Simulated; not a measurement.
# AlGaN2: a line through a two-coordinate scan, part 2 of 2

One line of a two-coordinate grid on AlGaN₂ (P3m1, No. 156; 4 atoms in the cell): equal normal strain along x, y and z is varied, at amplitude of mode 4 (182 cm⁻¹) = −0.145 Å.

DFT PBE, scalar-relativistic, plane waves, PAW. Earlier steps stand in the parts before.

## (5) Grid point (−0.145 Å, 0.00 %)

File input.yaml:

```yaml
crystal:
  lattice:
    - [3.1719959839, 0.0, 0.0]
    - [-1.5859979919, 2.7470291028, 0.0]
    - [0.0, 0.0, 5.1427418337]
  atoms:
    - { symbol: Al, position: [-0.0457125421, 0.0, 0.9992634812] }
    - { symbol: Ga, position: [0.68988927, 0.3333333333, 0.4972485669] }
    - { symbol: "N", position: [0.6239543953, 0.3333333333, 0.1116591392] }
    - { symbol: "N", position: [0.015172123, 0.0, 0.6282288226] }
basis:
  ecutwfc: 520.0
kpoints:
  mp_grid: { grid: [9, 9, 6] }
hamiltonian:
  xc: pbe
  pseudopotentials: { kind: paw, paw: { folder: soft_1 } }
scf:
  occupations: { method: gaussian, width: 0.05 }
output:
  forces: true
  stress: true
  eigenvalues: true
  write_density: true
  write_potential: true
  elf: true
  volumetric_format: npy
```

On the command line:

```console
dft run input.yaml --threads 1 --pin off --max-ram 2048MiB --backend cpu --events-out ev --progress --plain --runs-dir out
```

The program printed:

```text
Warning: RAYON_NUM_THREADS=1 ignored (pool sized by the plan → 1); use --threads N
Engine: dft, x86_64-unknown-linux-gnu
Pseudopotentials: kind: paw
Pseudopotential: Al, paw, valence charge 3, recommended cutoff 420 eV (normal), <dir>
Pseudopotential: Ga, paw, valence charge 13, recommended cutoff 420 eV (normal), <dir>
Pseudopotential: N, paw, valence charge 5, recommended cutoff 420 eV (normal), <dir>
Functional definition: PBE
  parameter kappa = 0.804
  parameter beta = 0.06672455060314922
  exchange = pbe_x(kappa = kappa, mu = beta*pi^2/3)
  correlation = pbe_c(beta = beta)
Crystal: 4 atoms, lattice volume = 44.812 Å³
Basis set: ecut = 520 eV, 1177 PW (Γ), exchange–correlation on 48×48×80 points (8 copies of the dense FFT grid, shifted against one another)
Bands: 17, of which v1, the nominal top of the filled ones, is band 13 counted from 1 (12 counted from 0)
Symmetry: 1 space group operations
Space group: P1 (ITA 1), of the structure as read, at distance tolerance 3.6e-5 Å
k-points: 244 of 486 (time reversal used)
Non-local potential: Al, projectors of the file, l = 0: 2, l = 1: 2, l = 2: 1
Non-local potential: Ga, projectors of the file, l = 0: 2, l = 1: 2, l = 2: 3, l = 3: 1
Non-local potential: N, projectors of the file, l = 0: 2, l = 1: 2, l = 2: 1
PAW form: soft (Blöchl's): semilocal exchange-correlation on the pseudo side does not see the compensation charge
PAW one-centre angular grid: Al, 110 points (default); XC on 64 Gauss nodes
PAW one-centre angular grid: Ga, 590 points (default); XC on 64 Gauss nodes
PAW one-centre angular grid: N, 110 points (default); XC on 64 Gauss nodes
Initial density: superposition of atomic densities (chi_scale 0.1, normalization cell, long waves kept (reshape's long-wave potential 0.14 eV rms))
Initial wavefunctions: pseudopotential atomic-orbital guess
Functional: x = pbe(κ = 0.804, μ = 0.2195149727645171), c = pbe(β = 0.06672455060314922)
SCF iter   1: F=—  HF=-5094.033685 eV  |F-HF|=—  |Δ(HF+E_count)|=         —  Δρ=1.23e-1  dr2=6.74e0  ethr=3.10e-3  ⟨swp⟩=4.9  Hψ=19356  notcnv=0
preconditioner: auto → none  [insulator: Δε(μ)=3.514 eV  Ē_g=16.274 eV  σ=0.050 eV  W_gap=1.00  n_scr=10 (ndim 8)  ℏωp=28.3 eV  f_vac=0.000  D(μ)=0.00/eV (n_scr^D=0)  ε∞_Penn≈4.0]
SCF iter   2: F=—  HF=-5092.180192 eV  |F-HF|=—  |Δ(HF+E_count)|=    1.85e0  Δρ=3.74e-2  dr2=4.10e-1  ethr=3.10e-3  ⟨swp⟩=3.0  Hψ=10793  notcnv=0
SCF iter   3: F=—  HF=-5092.085809 eV  |F-HF|=—  |Δ(HF+E_count)|=   9.44e-2  Δρ=1.44e-2  dr2=4.85e-2  ethr=1.58e-3  ⟨swp⟩=2.8  Hψ=7936  notcnv=0
SCF iter   4: F=—  HF=-5092.079605 eV  |F-HF|=—  |Δ(HF+E_count)|=   6.20e-3  Δρ=3.06e-3  dr2=6.22e-3  ethr=1.86e-4  ⟨swp⟩=2.1  Hψ=8167  notcnv=0
SCF iter   5: F=—  HF=-5092.076583 eV  |F-HF|=—  |Δ(HF+E_count)|=   3.02e-3  Δρ=4.53e-4  dr2=4.42e-5  ethr=2.39e-5  ⟨swp⟩=2.0  Hψ=8222  notcnv=0
SCF iter   6: F=—  HF=-5092.076639 eV  |F-HF|=—  |Δ(HF+E_count)|=   5.51e-5  Δρ=1.07e-4  dr2=2.70e-6  ethr=1.70e-7  ⟨swp⟩=2.2  Hψ=6070  notcnv=0
SCF iter   7: F=—  HF=-5092.076640 eV  |F-HF|=—  |Δ(HF+E_count)|=   1.84e-6  Δρ=2.69e-5  dr2=3.79e-7  ethr=1.04e-8  ⟨swp⟩=2.9  Hψ=7297  notcnv=0
SCF iter   8: F=-5092.076640 eV  HF=-5092.076640 eV  |F-HF|=1.57e-9  |Δ(HF+E_count)|=   1.46e-7  Δρ=5.81e-6  dr2=1.32e-8  ethr=3.85e-10  ⟨swp⟩=8.5  Hψ=30959  notcnv=0
SCF 1 converged in 8 iterations: F = -5092.076640 eV  dr2 = 1.32e-8
  Residual-converged pass: ⟨swp⟩=1.0  Hψ=5126  notcnv=0  max |occ|·‖R‖ = 7.1e-9 eV (tolerance 1.0e-8 eV)  dr2=1.32e-8  dr2_onsite=1.11e-9  max |Δocc| = 5.8e-290
SCF converged after 8 iterations
Free energy (F): -5092.076640 eV
Harris-Foulkes:  -5092.076640 eV  (|F-HF|=1.57e-9)
Internal energy: -5092.076640 eV  (E = F + TS)
E sigma→0 (E₀):  -5092.076640 eV
Fermi energy:    9.582913 eV
--- Per-component energies (eV) ---
  E_band       = -5.355932
  E_kinetic    = 395.156346
  E_local      = -2026.070950  (includes V_loc(G=0)·N_el)
  E_nonlocal   = -9.982185
  E_hartree    = 1166.617700
  E_xc         = -220.680521
  E_vxc        = -237.038728  (∫ρ·V_xc dr)
  E_paw        = -2722.567822  (= ΣΔE_a)
  E_vpaw       = -460.653842  (= ΣTr[D̂ρ^β])
  E_aug_tail   = -0.000041  (compensation charges beyond the density's cutoff)
  E_ewald      = -1674.549167
  E_smearing   = -0.000000  (= −TS)
  E_closure    = 0.000000  (closes the sum)
  Σ components = -5092.076640   (vs F -5092.076640, Δ=0.00e0)
--- Forces (eV/Å), atoms counted from 1 ---
  atom   1  Al     0.47575199    -0.03748771    -0.04753800
  atom   2  Ga    -0.62601968     0.04605368    -0.07700876
  atom   3  N      0.23621546     0.01657071     0.05574163
  atom   4  N     -0.08595353    -0.02513594     0.06883983
  max |Σ_I F_I| component: 3.47e-5 eV/Å
--- Stress (GPa, compression-positive) ---
       -0.683302       0.046540       0.730698
        0.046581       0.069964      -0.016862
        0.730714      -0.016912      -0.206646
  P = ⅓ Tr σ = -0.2733 GPa (-2.733 kbar)
--- Band table (eV; the first three rows and the last of 244) ---
  k-point 0: bands = ["-7.2654", "-6.0679", "-4.9946", "-4.9933", "-4.7552", "-4.7438", "-3.9578", "1.7771", "7.1367", "7.1555", "8.0586", "8.1324", "8.3166", "10.8492", "13.5662", "17.5513", "18.2456"]
  k-point 1: bands = ["-7.1833", "-6.1003", "-4.9946", "-4.9932", "-4.7554", "-4.7440", "-4.1411", "2.1754", "7.1656", "7.1970", "7.4528", "8.0442", "8.2593", "11.4174", "13.6211", "17.3907", "18.2951"]
  k-point 2: bands = ["-6.9723", "-6.2076", "-4.9947", "-4.9925", "-4.7556", "-4.7442", "-4.4822", "3.1654", "6.1620", "7.2392", "7.3028", "7.9758", "8.1400", "12.3627", "13.6881", "17.1003", "18.1153"]
  k-point 243: bands = ["-6.3740", "-5.6364", "-4.8827", "-4.8441", "-4.7376", "-4.3163", "-3.4433", "2.7187", "3.4929", "4.7645", "5.5783", "6.8028", "6.9831", "13.5524", "14.6214", "15.2905", "17.5554"]
```

It took 30 s on 1 thread of Intel Xeon Platinum 8259CL at 2.50GHz (Skylake/Cascade Lake), shared host; peak memory 0.59 GiB.

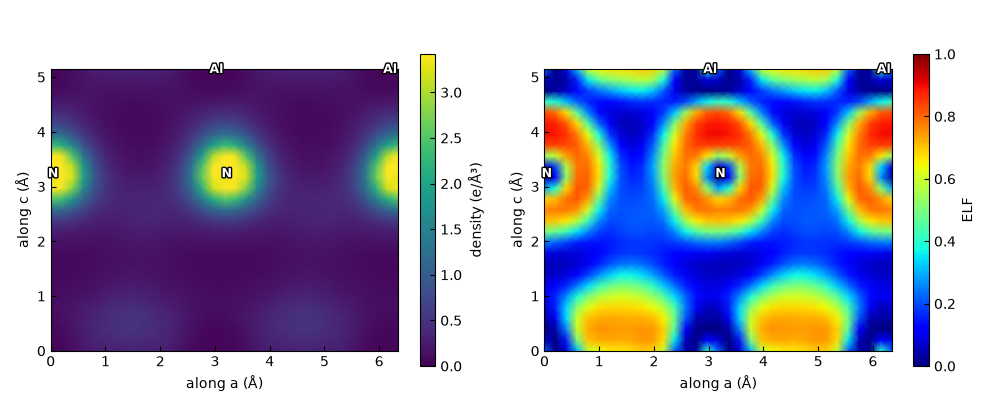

Density (left) and ELF (right) in a lattice plane of the grid's cell (edges 3.17 and 5.14 Å, at 0.000 of the third edge), which holds Al and N. Only atoms in the plane are labelled. Both are smooth fields of the valence electrons: close to the nuclei they are not physical.

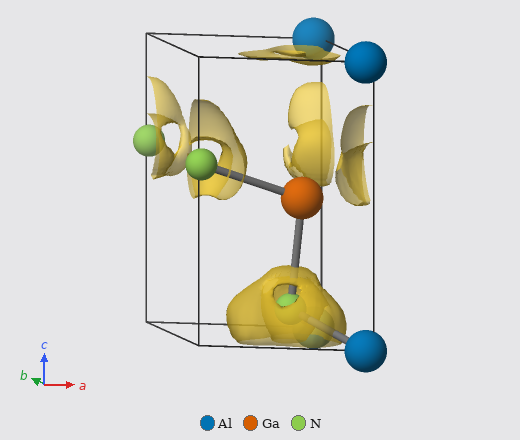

Surface of ELF = 0.79, drawn in one cell.

Maxima of ELF outside the ion cores: 0.90 on the N–Al line, 0.7 Å from N; 0.85 on the N–Ga line, 0.7 Å from N; 0.84 in the shell around N, 0.7 Å from N.

Energy on the map's scale: 0.075 eV.

## (6) The run at (−0.145 Å, 1.25 %)

Changes to input.yaml since step 5:

```diff
@@ -2,5 +2,5 @@
   lattice:
-    - [3.1719959839, 0.0, 0.0]
-    - [-1.5859979919, 2.7470291028, 0.0]
-    - [0.0, 0.0, 5.1427418337]
+    - [3.2116459337, 0.0, 0.0]
+    - [-1.6058229668, 2.7813669666, 0.0]
+    - [0.0, 0.0, 5.2070261066]
   atoms:
@@ -23,5 +23 @@
   eigenvalues: true
-  write_density: true
-  write_potential: true
-  elf: true
-  volumetric_format: npy
```

On the command line:

```console
dft run input.yaml --threads 1 --pin off --max-ram 2048MiB --backend cpu --events-out ev --progress --plain --runs-dir out
```

The program printed, shortened:

```text
Warning: RAYON_NUM_THREADS=1 ignored (pool sized by the plan → 1); use --threads N
[...]
[... 5 set-up lines as earlier in the session ...]
[...]
Crystal: 4 atoms, lattice volume = 46.513 Å³
Basis set: ecut = 520 eV, 1237 PW (Γ), exchange–correlation on 48×48×80 points (8 copies of the dense FFT grid, shifted against one another)
Bands: 17, of which v1, the nominal top of the filled ones, is band 13 counted from 1 (12 counted from 0)
[... 2 set-up lines as earlier in the session ...]
k-points: 244 of 486 (time reversal used)
[...]
SCF iter   8: F=-5092.039264 eV  HF=-5092.039264 eV  |F-HF|=2.56e-9  |Δ(HF+E_count)|=   1.84e-7  Δρ=5.79e-6  dr2=1.35e-8  ethr=3.85e-10  ⟨swp⟩=5.0  Hψ=20235  notcnv=0
[...]
SCF converged after 8 iterations
Free energy (F): -5092.039264 eV
[...]
E sigma→0 (E₀):  -5092.039264 eV
Fermi energy:    8.975993 eV
[...]
--- Forces (eV/Å), atoms counted from 1 ---
  atom   1  Al     0.47145050    -0.03570014    -0.06275284
  atom   2  Ga    -0.60325303     0.04330483    -0.03532870
  atom   3  N      0.26111995     0.01539170     0.04172779
  atom   4  N     -0.12932126    -0.02299568     0.05638666
[...]
--- Stress (GPa, compression-positive) ---
       -7.068304       0.247094       0.628138
        0.247133      -6.330672      -0.016257
        0.628153      -0.016307      -6.276662
  P = ⅓ Tr σ = -6.5585 GPa (-65.585 kbar)
--- Band table (eV; the first three rows and the last of 244) ---
  k-point 0: bands = ["-7.4680", "-6.4060", "-5.4642", "-5.4617", "-5.2516", "-5.2411", "-4.4216", "1.5081", "6.7121", "6.7329", "7.5908", "7.6676", "7.8420", "10.1100", "12.8258", "16.8327", "17.5426"]
[...]
```

It took 23 s on 1 thread of Intel Xeon Platinum 8259CL at 2.50GHz (Skylake/Cascade Lake), shared host; peak memory 0.61 GiB.

That is 0.113 eV from the zero.

## (7) Grid point (−0.145 Å, 2.50 %)

Changes to input.yaml since step 6:

```diff
@@ -2,5 +2,5 @@
   lattice:
-    - [3.2116459337, 0.0, 0.0]
-    - [-1.6058229668, 2.7813669666, 0.0]
-    - [0.0, 0.0, 5.2070261066]
+    - [3.2512958835, 0.0, 0.0]
+    - [-1.6256479417, 2.8157048304, 0.0]
+    - [0.0, 0.0, 5.2713103795]
   atoms:
```

On the command line:

```console
dft run input.yaml --threads 1 --pin off --max-ram 2048MiB --backend cpu --events-out ev --progress --plain --runs-dir out
```

The program printed, shortened:

```text
Warning: RAYON_NUM_THREADS=1 ignored (pool sized by the plan → 1); use --threads N
[...]
[... 5 set-up lines as earlier in the session ...]
[...]
Crystal: 4 atoms, lattice volume = 48.257 Å³
Basis set: ecut = 520 eV, 1303 PW (Γ), exchange–correlation on 50×50×80 points (8 copies of the dense FFT grid, shifted against one another)
Bands: 17, of which v1, the nominal top of the filled ones, is band 13 counted from 1 (12 counted from 0)
[... 2 set-up lines as earlier in the session ...]
k-points: 244 of 486 (time reversal used)
[...]
SCF iter   8: F=-5091.938205 eV  HF=-5091.938205 eV  |F-HF|=3.75e-9  |Δ(HF+E_count)|=   2.14e-7  Δρ=5.66e-6  dr2=1.31e-8  ethr=3.85e-10  ⟨swp⟩=5.0  Hψ=20276  notcnv=0
[...]
SCF converged after 8 iterations
Free energy (F): -5091.938205 eV
[...]
E sigma→0 (E₀):  -5091.938205 eV
Fermi energy:    8.395594 eV
[...]
--- Forces (eV/Å), atoms counted from 1 ---
  atom   1  Al     0.46596031    -0.03401094    -0.07623485
  atom   2  Ga    -0.58072065     0.04071448     0.00132273
  atom   3  N      0.28260990     0.01433026     0.02608004
  atom   4  N     -0.16785149    -0.02103349     0.04886093
[...]
--- Stress (GPa, compression-positive) ---
      -12.421335       0.418774       0.539044
        0.418811     -11.701787      -0.015624
        0.539058      -0.015673     -11.366114
  P = ⅓ Tr σ = -11.8297 GPa (-118.297 kbar)
--- Band table (eV; the first three rows and the last of 244) ---
  k-point 0: bands = ["-7.6625", "-6.7380", "-5.9199", "-5.9159", "-5.7310", "-5.7212", "-4.8620", "1.2511", "6.3068", "6.3295", "7.1455", "7.2254", "7.3904", "9.4008", "12.1150", "16.1430", "16.8675"]
[...]
```

It took 24 s on 1 thread of Intel Xeon Platinum 8259CL at 2.50GHz (Skylake/Cascade Lake), shared host; peak memory 0.61 GiB.

Energy on the map's scale: 0.214 eV.

## (8) Variant: mp_grid.grid [3, 3, 2], occupations.method tetrahedron, ecutwfc left out, width left out

Changes to input.yaml since step 7:

```diff
@@ -10,6 +10,4 @@
     - { symbol: "N", position: [0.015172123, 0.0, 0.6282288226] }
-basis:
-  ecutwfc: 520.0
 kpoints:
-  mp_grid: { grid: [9, 9, 6] }
+  mp_grid: { grid: [3, 3, 2] }
 hamiltonian:
@@ -18,6 +16,6 @@
 scf:
-  occupations: { method: gaussian, width: 0.05 }
+  occupations: { method: tetrahedron }
 output:
   forces: true
+  eigenvalues: true
   stress: true
-  eigenvalues: true
```

On the command line:

```console
dft run input.yaml --threads 1 --pin off --max-ram 2048MiB --backend cpu --events-out ev --progress --plain --runs-dir out
```

The program printed, shortened:

```text
Warning: output.forces, output.stress, relax.cell or npt_langevin: where a Kohn–Sham band that disperses or a degenerate level is filled in part under the method tetrahedron, the forces or the stress that this run publishes need not agree with its energy (scf.occupations.method in the [...]
Warning: RAYON_NUM_THREADS=1 ignored (pool sized by the plan → 1); use --threads N
band count auto-derived: 19 (N_el = 26.0; filled up to band 13; 17 by the electrons, moments and atoms)
[...]
[... 5 set-up lines as earlier in the session ...]
[...]
Crystal: 4 atoms, lattice volume = 48.257 Å³
Basis set: ecut = 420 eV, 941 PW (Γ), exchange–correlation on 48×48×72 points (8 copies of the dense FFT grid, shifted against one another)
[...]
SCF converged after 9 iterations
Stability not checked: this state was not tested for a lower state beside it, because cold or Methfessel-Paxton smearing, or corrected tetrahedra, fill the levels in a way that the test cannot read (fill_not_monotonic; see scf.lower_state_search)
Free energy (F): -5091.688503 eV
[...]
E sigma→0 (E₀):  -5091.688503 eV
Fermi energy:    7.476621 eV
[...]
--- Forces (eV/Å), atoms counted from 1 ---
  atom   1  Al     0.48593214    -0.03357137    -0.04763720
  atom   2  Ga    -0.59254618     0.04074637     0.00246359
  atom   3  N      0.27649125     0.00972616    -0.04904786
  atom   4  N     -0.16988791    -0.01689844     0.09423707
[...]
--- Stress (GPa, compression-positive) ---
      -11.823969       0.386657       0.622388
        0.386697     -11.086368      -0.021484
        0.622399      -0.021537     -12.489857
  P = ⅓ Tr σ = -11.8001 GPa (-118.001 kbar)
--- Band table (eV; the first three rows and the last of 10) ---
  k-point 0: bands = ["-7.6049", "-6.7128", "-5.9224", "-5.9180", "-5.7386", "-5.7295", "-4.8309", "1.2849", "6.3639", "6.3892", "7.2274", "7.2977", "7.4766", "9.4447", "12.1366", "16.1937", "16.8783", "17.6915", "18.2442"]
[...]
```

Wall time 1.5 s (1 thread of Intel Xeon Platinum 8259CL at 2.50GHz (Skylake/Cascade Lake), shared host); peak memory 0.33 GiB.

```tsv
run	ending	energy change	pressure (GPa)	gap (eV)	force (eV/Å)	cycles	time
step 7	converged	0	-11.8	2.01	0.58	8	24 s
variant	converged	+62.4 meV/atom (σ→0)	-11.8	1.97	0.59	9	1.5 s
```

Changing the k-point mesh, smearing and cutoff moves the energy by +62.4 meV/atom (σ→0 values), and the gap on the mesh goes from 2.01 to 1.97 eV. More than one kind of setting changed, and this run alone doesn't tell their shares apart. A gap read on a mesh depends on which points the mesh holds, and a coarse mesh shifts the density too. Cost: 9 SCF cycles against 8, 1.5 s against 24 s. These settings are too coarse to quote as the system's properties.

## (9) Results

What follows sums up all 2 parts.

| equal normal strain along x, y and z (%) | step | energy (eV) | slope (eV per %) | pressure (GPa) | band gap on the k-mesh (eV) | largest force on an atom (eV/Å) |
| --- | --- | --- | --- | --- | --- | --- |
| −2.50 | 3 | 0.225 | −0.13 | 16.0 | 3.08 | 0.698 |
| −1.25 | 4 | 0.110 | −0.06 | 7.2 | 2.80 | 0.663 |
| 0.00 | 5 | 0.075 | 0.00 | −0.3 | 2.53 | 0.632 |
| 1.25 | 6 | 0.113 | 0.06 | −6.6 | 2.27 | 0.606 |
| 2.50 | 7 | 0.214 | 0.10 | −11.8 | 2.01 | 0.582 |

Energies count from the relaxed high-symmetry cell. Slopes come from the forces (and the stress, where the cell changes), not from differences of energies.

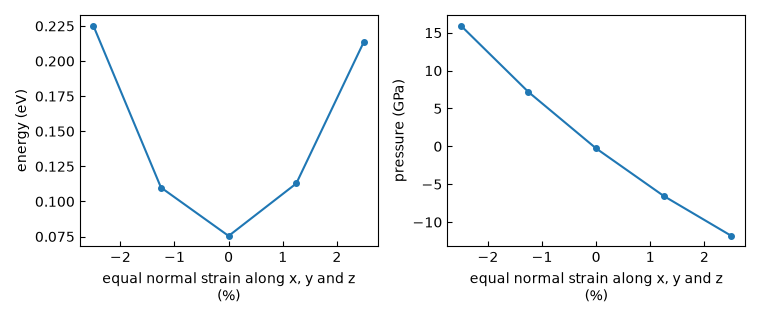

Energy and pressure along the line.

```tsv
run	outcome
step 8, run with mp_grid.grid [3, 3, 2], occupations.method tetrahedron, ecutwfc left out, width left out (against step 7)	+62.4 meV/atom; the gap on the mesh goes from 2.01 to 1.97 eV
```

**Reading.** The lowest point of the line is at 0.00 %, 0.075 eV from the zero. A fit to energies and slopes at the lowest point and its two neighbours puts the minimum at −0.050 %, with a curvature of about 0.046 eV per %². The highest point computed, at −2.50 %, lies 0.150 eV above the lowest. This is one cut through a surface in two coordinates; the map's lowest point lies off it.

These are semilocal Kohn-Sham gaps, which aren't the measured quantity. Such gaps usually fall short of the measured ones.
